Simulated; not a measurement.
# Simulated XPS, UPS and emission spectra of NaNO3, part 2 of 3

Aim: the valence spectrum of NaNO3 from He I to hard X-rays, and which orbitals make each feature.

unnamed code; DFT, LDA, plane-wave PAW, default files, scalar-relativistic (the session's first sound run).

So far. Step 2 (Self-consistent run, DOS and bands): At this level the gap is 2.78 eV on the path.

## 3. With r²SCAN

This step: DFT, r2SCAN, plane-wave PAW, default files, scalar-relativistic (unnamed code).

The run is repeated with r²SCAN on the same cell, to see how much the levels hang on the functional.

Input file input.yaml:

```yaml
crystal:
  lattice:
    - [2.5034634126, 1.4453752752, 2.8604419262]
    - [-2.5034634126, 1.4453752752, 2.8604419262]
    - [0.0, -2.8907505503, 2.8604419262]
  atoms:
    - { symbol: Na, position: [0.0, 0.0, 0.0] }
    - { symbol: O, position: [0.75143174, 0.24856826, 0.5] }
    - { symbol: O, position: [0.24856826, 0.5, 0.75143174] }
    - { symbol: O, position: [0.5, 0.75143174, 0.24856826] }
    - { symbol: "N", position: [0.5, 0.5, 0.5] }
kpoints:
  mp_grid: { grid: [6, 6, 6] }
  band_path:
    path:
      - [[0.0, 0.0, 0.0], [0.5, 0.5, 0.5], [0.663116, 0.336884, 0.5]]
      - [[0.5, -0.336884, 0.336884], [0.5, 0.0, 0.0], [0.0, 0.0, 0.0], [0.418442, -0.418442, 0.0]]
      - [[0.581558, 0.0, 0.418442], [0.5, 0.0, 0.5], [0.0, 0.0, 0.0]]
    npoints: 12
scf:
  occupations: { method: fermi_dirac, width: 0.02 }
  n_extra_bands: 14
hamiltonian:
  xc: r2scan
  pseudopotentials: { kind: paw }
output:
  forces: true
  stress: true
  dos:
    projected: true
    de: 0.05
    e_range: [-36, 12]
    nscf_kmesh: { grid: [12, 12, 12] }
  fatbands: true
```

Run with:

```console
$ dft run input.yaml --threads 2 --pin off --max-ram 4096MiB --backend cpu --events-out ev --progress --plain --runs-dir out
```

Numbers of over 12 decimals in the logs are rounded to 6 here.

Output:

```text
[...]
Crystal: 5 atoms, lattice volume = 62.102 Å³
Basis set: ecut = 500 eV, 1583 PW (Γ), exchange–correlation on 120×120×120 points (64 copies of the dense FFT grid, shifted against one another)
Bands: 30, of which v1, the nominal top of the filled ones, is band 16 counted from 1 (15 counted from 0)
Symmetry: 6 space group operations
[...]
k-points: 32 of 216 (time reversal used)
[...]
SCF iter   1: F=—  HF=-3576.232862 eV  |F-HF|=—  |Δ(HF+E_count)|=         —  Δρ=9.93e-3  dr2=3.66e-2  dr2_τ=4.64e-1  ethr=1.77e-3  ⟨swp⟩=6.1  Hψ=4927  notcnv=0  defer=13
[...]
SCF iter   6: F=-3576.284885 eV  HF=-3576.284885 eV  |F-HF|=9.84e-8  |Δ(HF+E_count)|=   5.41e-7  Δρ=2.28e-5  dr2=9.30e-8  dr2_τ=2.96e-8  ethr=3.13e-10  ⟨swp⟩=7.6  Hψ=5324  notcnv=0
SCF 1 converged in 6 iterations: F = -3576.284885 eV  dr2 = 9.30e-8
[...]
NSCF: frozen V_eff on 87 k-points
[...]
SCF converged after 6 iterations
Free energy (F): -3576.284885 eV
[...]
Internal energy: -3576.284885 eV  (E = F + TS)
E sigma→0 (E₀):  -3576.284885 eV
Fermi energy:    3.205226 eV
[...]
--- Forces (eV/Å), atoms counted from 1 ---
  atom   1  Na    -0.00000000     0.00000000     0.00000000
  atom   2  O     -0.53609957     0.00000000     0.00000000
  atom   3  O      0.26804979     0.46427585    -0.00000000
  atom   4  O      0.26804979    -0.46427585     0.00000000
  atom   5  N     -0.00000000    -0.00000000    -0.00000000
  max |Σ_I F_I| component: 8.33e-17 eV/Å
--- Stress (GPa, compression-positive) ---
       -2.055882       0.000000       0.000000
        0.000000      -2.055882       0.000000
        0.000000       0.000000       0.829660
  P = ⅓ Tr σ = -1.0940 GPa (-10.940 kbar)
--- Band table (eV; the first three rows and the last of 32) ---
  k-point 0: bands = [... 12 lower, -0.5134, -0.1695, -0.1695, 1.0857, 5.8965, 7.6838, 13.0358, 13.4048, ... 10 higher]
  k-point 1: bands = [... 12 lower, -0.4950, -0.3077, -0.1087, 1.1663, 5.8376, 8.1422, 12.3494, 13.0811, ... 10 higher]
  k-point 2: bands = [... 12 lower, -0.6596, -0.4001, 0.0460, 1.3239, 5.7620, 9.1538, 11.7171, 12.2428, ... 10 higher]
  k-point 31: bands = [... 12 lower, -0.2955, 0.2670, 0.2670, 0.8821, 4.8938, 11.0533, 13.0539, 13.0539, ... 10 higher]
```

Wall time 32 s (2 threads of Arm Neoverse V2, shared host); peak memory 0.52 GiB.

Numbers from this step:

```yaml
free_energy: -3576.2849 eV
fermi_energy: 3.205 eV
pressure: -1.094 GPa
gap_on_the_k_mesh: 3.436 eV
share_of_occupied_states_in_no_projected_shell: 0.0059 of the occupied states in the window
gap_on_the_path: 3.438 eV
least_direct_gap_on_the_path: 4.012 eV
valence_top_on_path: -0.0013 eV
```

The electronic bands at the labelled points (eV, zero at the valence-band maximum; v1 is the highest filled band, c1 the lowest empty one):

| point | v4 | v3 | v2 | v1 | c1 |
| --- | --- | --- | --- | --- | --- |
| Γ | -1.97 | -1.63 | -1.63 | -0.37 | 4.44 |
| T | -1.75 | -1.19 | -1.19 | -0.57 | 3.44 |
| H2 | -2.01 | -1.50 | -1.22 | -0.25 | 3.79 |
| jump to H0 | -2.01 | -1.50 | -1.22 | -0.25 | 3.79 |
| L | -2.15 | -1.91 | -1.33 | -0.06 | 4.28 |
| Γ | -1.97 | -1.63 | -1.63 | -0.37 | 4.44 |
| S0 | -2.20 | -2.03 | -1.08 | -0.03 | 4.11 |
| jump to S2 | -2.20 | -2.03 | -1.08 | -0.03 | 4.11 |
| F | -2.17 | -2.04 | -1.01 | -0.05 | 4.05 |
| Γ | -1.97 | -1.63 | -1.63 | -0.37 | 4.44 |

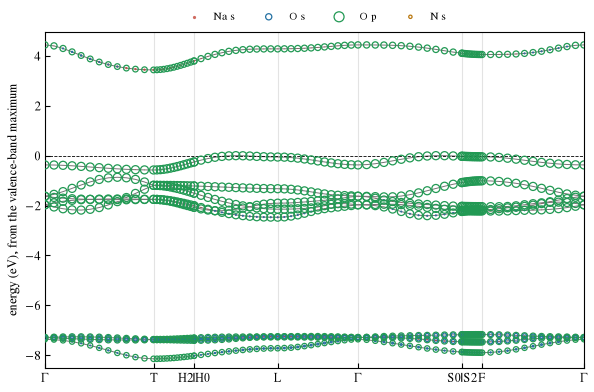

Electronic bands along the path; dots are coloured as in the legend, and their area grows with the weight.

Side by side:

| quantity | this run | base run | difference |
| --- | --- | --- | --- |
| gap on the path (eV) | 3.4376 | 2.7759 | 0.662 |
| least direct gap on the path (eV) | 4.0117 | 3.3914 | 0.620 |
| gap on the k-mesh (eV) | 3.4363 | 2.7745 | 0.662 |

The two runs differ clearly in the gap on the k-mesh: 3.44 eV against 2.77 eV.

At this level the gap is 3.44 eV on the path.

## 4. With PBEsol

This step: DFT, PBEsol, plane-wave PAW, default files, scalar-relativistic (unnamed code).

The run is repeated with PBEsol on the same cell, to see how much the levels hang on the functional.

Changes to input.yaml since step 3:

```diff
@@ -23,3 +23,3 @@
 hamiltonian:
-  xc: r2scan
+  xc: pbesol
   pseudopotentials: { kind: paw }
```

Output:

```text
[...]
Crystal: 5 atoms, lattice volume = 62.102 Å³
Basis set: ecut = 420 eV, 1209 PW (Γ), exchange–correlation on 60×60×60 points (8 copies of the dense FFT grid, shifted against one another)
Bands: 30, of which v1, the nominal top of the filled ones, is band 16 counted from 1 (15 counted from 0)
Symmetry: 6 space group operations
[...]
k-points: 32 of 216 (time reversal used)
[...]
SCF iter   1: F=—  HF=-3534.361913 eV  |F-HF|=—  |Δ(HF+E_count)|=         —  Δρ=9.05e-3  dr2=3.02e-2  ethr=1.77e-3  ⟨swp⟩=6.4  Hψ=4839  notcnv=0  defer=15
[...]
SCF iter   6: F=-3534.353296 eV  HF=-3534.353295 eV  |F-HF|=3.36e-7  |Δ(HF+E_count)|=   8.61e-6  Δρ=1.95e-5  dr2=6.45e-8  ethr=3.13e-10  ⟨swp⟩=7.2  Hψ=5334  notcnv=0
SCF 1 converged in 6 iterations: F = -3534.353296 eV  dr2 = 6.45e-8
[...]
SCF converged after 6 iterations
Free energy (F): -3534.353296 eV
[...]
Internal energy: -3534.353296 eV  (E = F + TS)
E sigma→0 (E₀):  -3534.353296 eV
Fermi energy:    3.437207 eV
[...]
--- Forces (eV/Å), atoms counted from 1 ---
  atom   1  Na    -0.00000000     0.00000000    -0.00000000
  atom   2  O     -0.36153206     0.00000000     0.00000000
  atom   3  O      0.18076603     0.31309595    -0.00000000
  atom   4  O      0.18076603    -0.31309595     0.00000000
  atom   5  N     -0.00000000    -0.00000000    -0.00000000
  max |Σ_I F_I| component: 5.78e-17 eV/Å
--- Stress (GPa, compression-positive) ---
       -0.523315       0.000000       0.000000
        0.000000      -0.523315       0.000000
        0.000000       0.000000       1.087731
  P = ⅓ Tr σ = 0.0137 GPa (0.137 kbar)
--- Band table (eV; the first three rows and the last of 32) ---
  k-point 0: bands = [... 12 lower, -0.0995, 0.2793, 0.2793, 1.5895, 5.8965, 7.4480, 12.7152, 13.0069, ... 10 higher]
  k-point 1: bands = [... 12 lower, -0.0573, 0.1379, 0.3154, 1.6705, 5.8308, 7.9002, 12.0489, 12.6804, ... 10 higher]
  k-point 2: bands = [... 12 lower, -0.2477, 0.0553, 0.4495, 1.8305, 5.7488, 8.8858, 11.4442, 11.8442, ... 10 higher]
  k-point 31: bands = [... 12 lower, 0.1582, 0.6685, 0.6685, 1.3712, 4.8485, 10.8067, 12.6559, 12.6559, ... 10 higher]
```

It took 19 s on 2 threads; peak memory 0.41 GiB; 36 s of CPU time.

Numbers from this step:

```yaml
free_energy: -3534.3533 eV
fermi_energy: 3.437 eV
pressure: 0.01370 GPa
gap_on_the_k_mesh: 2.881 eV
share_of_occupied_states_in_no_projected_shell: 0.0061 of the occupied states in the window
gap_on_the_path: 2.883 eV
least_direct_gap_on_the_path: 3.477 eV
```

The electronic bands at the labelled points (eV, zero at the valence-band maximum; v1 is the highest filled band, c1 the lowest empty one):

| point | v4 | v3 | v2 | v1 | c1 | c2 |
| --- | --- | --- | --- | --- | --- | --- |
| Γ | -2.07 | -1.69 | -1.69 | -0.38 | 3.93 | 5.48 |
| T | -1.81 | -1.30 | -1.30 | -0.60 | 2.88 | 8.84 |
| H2 | -2.08 | -1.61 | -1.32 | -0.26 | 3.25 | 8.98 |
| jump to H0 | -2.08 | -1.61 | -1.32 | -0.26 | 3.25 | 8.98 |
| L | -2.25 | -1.96 | -1.44 | -0.06 | 3.75 | 7.59 |
| Γ | -2.07 | -1.69 | -1.69 | -0.38 | 3.93 | 5.48 |
| S0 | -2.25 | -2.13 | -1.19 | -0.03 | 3.57 | 8.62 |
| jump to S2 | -2.25 | -2.13 | -1.19 | -0.03 | 3.57 | 8.62 |
| F | -2.27 | -2.13 | -1.12 | -0.05 | 3.52 | 8.74 |
| Γ | -2.07 | -1.69 | -1.69 | -0.38 | 3.93 | 5.48 |

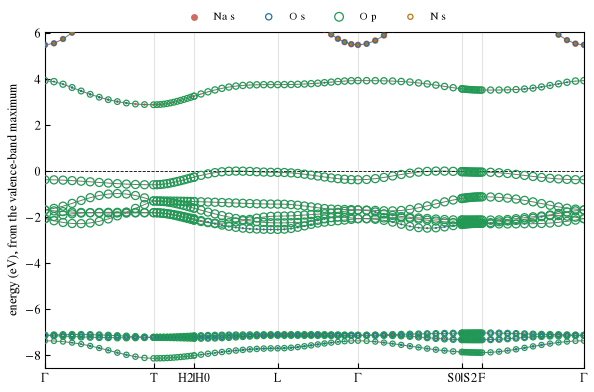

Electronic bands along the path; dots are coloured as in the legend, and their area grows with the weight.

This run's widths, added to any smearing of the DOS itself: Gaussian 0.45 eV, Lorentzian 0.05 eV plus 0.08 an eV of depth. Table of intensity by binding energy, zero at the valence-band maximum; values in % of the maximum within 13 eV:

| binding energy (eV) | 21.2 eV | 60 eV | 1486.7 eV | 5950 eV | 9251.7 eV |
| --- | --- | --- | --- | --- | --- |
| 0 | 41.3 | 41.4 | 18.5 | 5.92 | 4.22 |
| 2 | 95.5 | 95.5 | 43.7 | 15.1 | 11.3 |
| 4 | 1.10 | 2.02 | 2.85 | 2.42 | 2.36 |
| 6 | 0.258 | 5.14 | 11.3 | 11.1 | 11.1 |
| 8 | - | 23.5 | 33.5 | 30.9 | 30.5 |
| 10 | - | 6.80 | 32.7 | 34.9 | 35.1 |
| 12 | - | 1.41 | 4.81 | 4.49 | 4.41 |
| 14 | - | 1.42 | 4.61 | 3.87 | 3.72 |
| 16 | - | 2.41 | 8.00 | 6.50 | 6.20 |
| 18 | - | 6.89 | 24.3 | 20.3 | 19.5 |
| 20 | - | 41.6 | 143 | 117 | 112 |
| 22 | - | 19.7 | 51.6 | 32.2 | 28.6 |
| 24 | - | 5.62 | 23.3 | 20.6 | 20.0 |
| 26 | - | 5.78 | 36.6 | 37.8 | 37.8 |

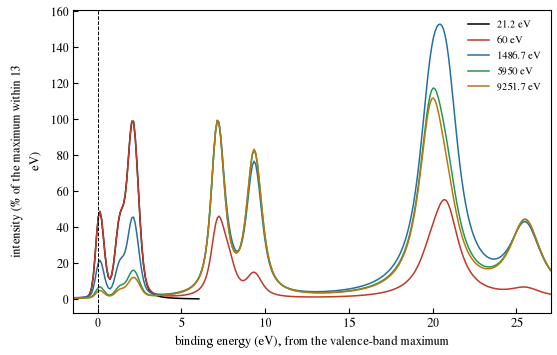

Intensity, plotted against binding energy.

Spectra as before, but with a recipe of its own (widths, and in some runs the light), which changes peak heights and what is resolved: Gaussian 0.45 eV, Lorentzian 0.05 eV plus 0.08 times the binding energy, unpolarised light, analyser at 54.7°, Fermi edge at 300 K; some photon energies differ too.

The two runs compared:

| quantity | this run | base run | difference |
| --- | --- | --- | --- |
| gap on the path (eV) | 2.8826 | 2.7759 | 0.107 |
| least direct gap on the path (eV) | 3.4772 | 3.3914 | 0.0858 |
| gap on the k-mesh (eV) | 2.8812 | 2.7745 | 0.107 |

The two runs differ clearly in the gap on the k-mesh: 2.88 eV against 2.77 eV.

At this level the gap is 2.88 eV on the path.

## 5. Another set of PAW files

This step: DFT, LDA, plane-wave PAW, JTH files, scalar-relativistic (unnamed code).

Other PAW files test how much hangs on the potentials.

Changes to input.yaml since step 4:

```diff
@@ -23,4 +23,4 @@
 hamiltonian:
-  xc: pbesol
-  pseudopotentials: { kind: paw }
+  xc: lda
+  pseudopotentials: { kind: paw, source: jth }
 output:
```

Output:

```text
Warning: <dir> the checks of this Na dataset prove no rule for summing its radial tables, as where they were carried onto another mesh than they were made on, and Gregory's rule is taken, under which a leading mesh point left out moves its sums only by what lay on the interval it spanned. That does not make them correct, and they differ from Quantum ESPRESSO's on this file; a re-export a fraction of a mesh step off can move them. hamiltonian.pseudopotentials.radial_quadrature: simpson_from_first_knot sums it by `pw.x`'s rule; on a PAW file no value gives `pw.x`'s numbers. What more to know: hamiltonian.pseudopotentials.radial_quadrature, in the input reference
Warning: <dir> the checks of this O dataset prove no rule for summing its radial tables, as where they were carried onto another mesh than they were made on, and Gregory's rule is taken, under which a leading mesh point left out moves its sums only by what lay on the interval it spanned. That does not make them correct, and they differ from Quantum ESPRESSO's on this file; a re-export a fraction of a mesh step off can move them. hamiltonian.pseudopotentials.radial_quadrature: simpson_from_first_knot sums it by `pw.x`'s rule; on a PAW file no value gives `pw.x`'s numbers. What more to know: hamiltonian.pseudopotentials.radial_quadrature, in the input reference
Warning: <dir> the checks of this N dataset prove no rule for summing its radial tables, as where they were carried onto another mesh than they were made on, and Gregory's rule is taken, under which a leading mesh point left out moves its sums only by what lay on the interval it spanned. That does not make them correct, and they differ from Quantum ESPRESSO's on this file; a re-export a fraction of a mesh step off can move them. hamiltonian.pseudopotentials.radial_quadrature: simpson_from_first_knot sums it by `pw.x`'s rule; on a PAW file no value gives `pw.x`'s numbers. What more to know: hamiltonian.pseudopotentials.radial_quadrature, in the input reference
[...]
Crystal: 5 atoms, lattice volume = 62.102 Å³
Basis set: ecut = 1440 eV, 7715 PW (Γ)
Bands: 30, of which v1, the nominal top of the filled ones, is band 16 counted from 1 (15 counted from 0)
Symmetry: 6 space group operations
[...]
k-points: 32 of 216 (time reversal used)
[...]
SCF iter   1: F=—  HF=-3505.650688 eV  |F-HF|=—  |Δ(HF+E_count)|=         —  Δρ=1.33e-1  dr2=1.16e1  ethr=3.10e-3  ⟨swp⟩=7.9  Hψ=6417  notcnv=0  defer=46
[...]
SCF iter   8: F=-3501.065457 eV  HF=-3501.065457 eV  |F-HF|=2.43e-8  |Δ(HF+E_count)|=   3.30e-8  Δρ=8.74e-6  dr2=3.16e-8  ethr=3.13e-10  ⟨swp⟩=15.0  Hψ=7468  notcnv=0
SCF 1 converged in 8 iterations: F = -3501.065457 eV  dr2 = 3.16e-8
[...]
SCF converged after 8 iterations
Free energy (F): -3501.065457 eV
[...]
Internal energy: -3501.065457 eV  (E = F + TS)
E sigma→0 (E₀):  -3501.065457 eV
Fermi energy:    3.097277 eV
[...]
--- Forces (eV/Å), atoms counted from 1 ---
  atom   1  Na    -0.00000000     0.00000000     0.00000000
  atom   2  O     -0.76001712    -0.00000000     0.00000000
  atom   3  O      0.38000856     0.65819413    -0.00000000
  atom   4  O      0.38000856    -0.65819413     0.00000000
  atom   5  N     -0.00000000     0.00000000     0.00000000
  max |Σ_I F_I| component: 1.02e-16 eV/Å
--- Stress (GPa, compression-positive) ---
       -5.040129       0.000000       0.000000
        0.000000      -5.040129       0.000000
        0.000000       0.000000      -1.681299
  P = ⅓ Tr σ = -3.9205 GPa (-39.205 kbar)
--- Band table (eV; the first three rows and the last of 32) ---
  k-point 0: bands = [... 12 lower, -0.4181, -0.0395, -0.0395, 1.3029, 5.5258, 6.9195, 12.3164, 12.4123, ... 10 higher]
  k-point 1: bands = [... 12 lower, -0.3831, -0.1821, -0.0013, 1.3881, 5.4565, 7.3748, 11.5750, 12.1239, ... 10 higher]
  k-point 2: bands = [... 12 lower, -0.5763, -0.2654, 0.1351, 1.5557, 5.3750, 8.3488, 10.9536, 11.3220, ... 10 higher]
  k-point 31: bands = [... 12 lower, -0.1667, 0.3603, 0.3603, 1.0770, 4.4399, 10.3797, 12.0454, 12.0454, ... 10 higher]
```

Elapsed: 94 s, on 2 threads; peak memory 1.2 GiB.

Numbers from this step:

* free energy: -3501.0655 eV
* Fermi energy: 3.097 eV
* pressure: -3.921 GPa
* gap on the k-mesh: 2.743 eV
* share of occupied states in no projected shell: 0.0047 of the occupied states in the window
* gap on the path: 2.744 eV
* least direct gap on the path: 3.363 eV
* valence top on path: -0.0011 eV

Electronic bands along the path, in eV, zero at the valence-band maximum; v1 is the highest filled band, c1 the lowest empty one:

| point | v4 | v3 | v2 | v1 | c1 | c2 |
| --- | --- | --- | --- | --- | --- | --- |
| Γ | -2.12 | -1.74 | -1.74 | -0.39 | 3.83 | 5.22 |
| T | -1.86 | -1.34 | -1.34 | -0.62 | 2.74 | 8.68 |
| H2 | -2.14 | -1.66 | -1.36 | -0.28 | 3.13 | 8.82 |
| jump to H0 | -2.14 | -1.66 | -1.36 | -0.28 | 3.13 | 8.82 |
| L | -2.31 | -2.01 | -1.48 | -0.06 | 3.65 | 7.30 |
| Γ | -2.12 | -1.74 | -1.74 | -0.39 | 3.83 | 5.22 |
| S0 | -2.32 | -2.19 | -1.23 | -0.03 | 3.47 | 8.42 |
| jump to S2 | -2.32 | -2.19 | -1.23 | -0.03 | 3.47 | 8.42 |
| F | -2.33 | -2.19 | -1.15 | -0.05 | 3.41 | 8.57 |
| Γ | -2.12 | -1.74 | -1.74 | -0.39 | 3.83 | 5.22 |

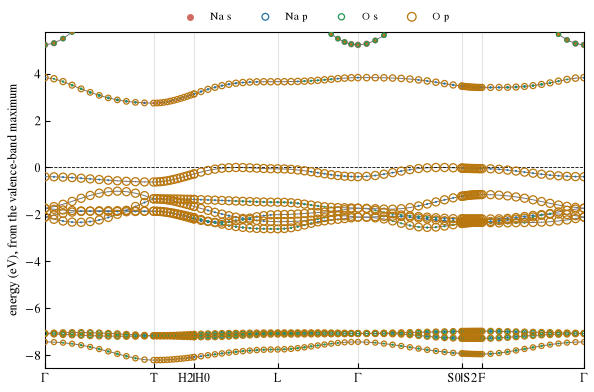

Electronic bands along the path; dots are coloured as in the legend, and their area grows with the weight.

Side by side:

| quantity | this run | base run | difference |
| --- | --- | --- | --- |
| gap on the path (eV) | 2.7443 | 2.7759 | -0.0316 |
| least direct gap on the path (eV) | 3.3629 | 3.3914 | -0.0285 |
| gap on the k-mesh (eV) | 2.7432 | 2.7745 | -0.0313 |

The two runs differ clearly in the gap on the path: 2.74 eV against 2.78 eV.

The gap on the path, least direct gap on the path and gap on the k-mesh move by 0.03 eV at most against the base run, so this change doesn't matter for them.

(Part 2 of 3 ends here.)

[Logs are printed without paths, hosts, clocks, repeated set-up lines and the standing remarks that a program may print on its own settings, such as how far it seeks lower states.]

[Hosts, paths, dates, database ids (printed as entryN), source tags and the programs' standing remarks are cut or masked in the printed files.]

[Maps of the electrostatic potential energy from the unnamed code leave out the sawtooth potential of an applied field or a dipole correction, so their vacuum need not be flat; work functions include it.]

[Peak lists hold at most the 14 tallest peaks of each spectrum; further lines can be left out.]
